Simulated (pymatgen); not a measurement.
# NiAs₂O₆: X-ray and neutron lines compared

NiAs₂O₆ (space group P3̄1m, No. 162); a = 4.776 Å and c = 4.420 Å (computed by DFT). The two patterns below are simulations from the same structure, for Cu Kα radiation (1.5418 Å) and neutrons of 1.5402 Å (without magnetic scattering). The axis d doesn’t depend on the wavelength, so lines of the same planes stand at the same place.

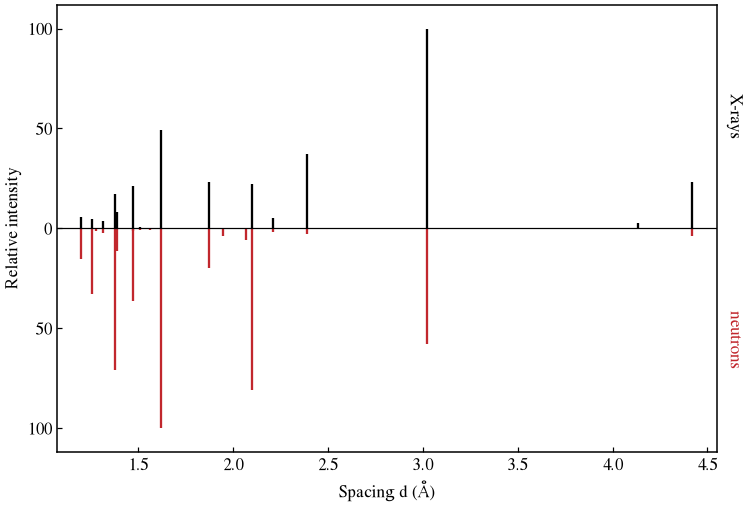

In the range that both cover, (101) (d = 3.020 Å) is the strongest line with X-rays and (112) (d = 1.622 Å) with neutrons. (111) goes from 22 % with X-rays to 81 % with neutrons. (101) goes from 100 % with X-rays to 58 % with neutrons. X-rays scatter from electrons, so As with 33 of them outweighs O with 8, and the atoms' scattering falls off towards small d. Neutrons scatter from nuclei, without such a fall-off, and with scattering lengths that have nothing to do with the number of electrons: 6.6 fm for As, 10.3 fm for Ni and 5.8 fm for O. Both patterns are scaled to their strongest line in the range shown; lines under about 0.5 % are missing. The run says nothing on whether this crystal structure is the stable one.

Run times and hardware (pymatgen, NiAs2O6), all on 1 thread of Arm Neoverse V1, shared host:

| run | wall time |
| --- | --- |
| X-ray powder pattern | 1.5 s |
| neutron powder pattern | 1.6 s |
